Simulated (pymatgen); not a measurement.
# From the angles of a powder pattern to the lattice

A cubic substance gives the powder pattern below with neutrons of 2.52 Å. The first eight lines stand at 2θ = 34.01°, 39.47°, 57.05°, 68.11°, 71.59°, 84.96°, 94.77° and 98.06°. What is the lattice, and how long is the edge of its cell?

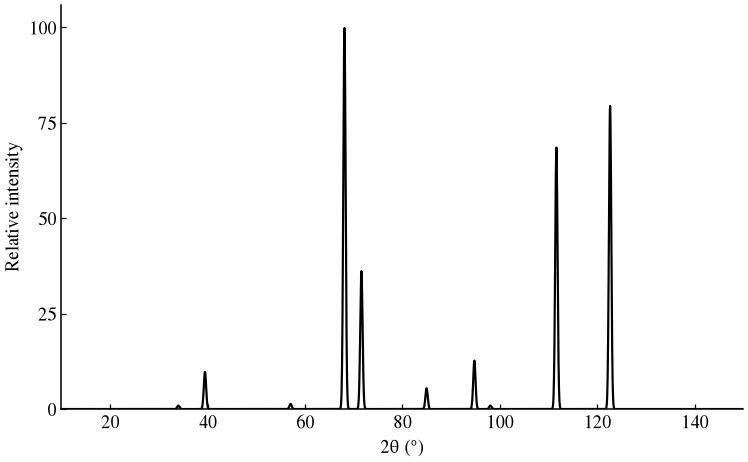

## Solution

For a cubic cell sin² θ = λ²(h² + k² + l²)/(4a²), so the values of sin² θ stand to each other as sums of three squares. Divided by the first they become whole only when multiplied by 3:

```
2θ (°)   sin² θ  ratio to the first  × 3  hkl  a (Å)
 34.01  0.08553               1.000    3  111  7.462
 39.47  0.11402               1.333    4  200  7.463
 57.05  0.22805               2.666    8  220  7.463
 68.11  0.31359               3.666   11  311  7.463
 71.59  0.34209               4.000   12  222  7.463
 84.96  0.45607               5.332   16  400  7.463
 94.77  0.54158               6.332   19  331  7.463
 98.06  0.57011               6.666   20  420  7.463
```

The sums 3, 4, 8, 11, 12, 16, 19, 20 belong to indices that are all even or all odd ((111), (200), (220), (311), (222), (400), (331), (420)), which marks a face-centred lattice. Each line then gives a = λ√(h² + k² + l²)/(2 sin θ); the mean is 7.463 Å. The pattern is a simulation for YbB₁₂, whose cell in it measures 7.463 Å. Lines under 0.5 % of the strongest are left out.

The run (pymatgen, neutron powder pattern, YbB12) took 1.7 s on 1 thread of Intel Xeon Platinum 8488C (Sapphire Rapids), shared host.
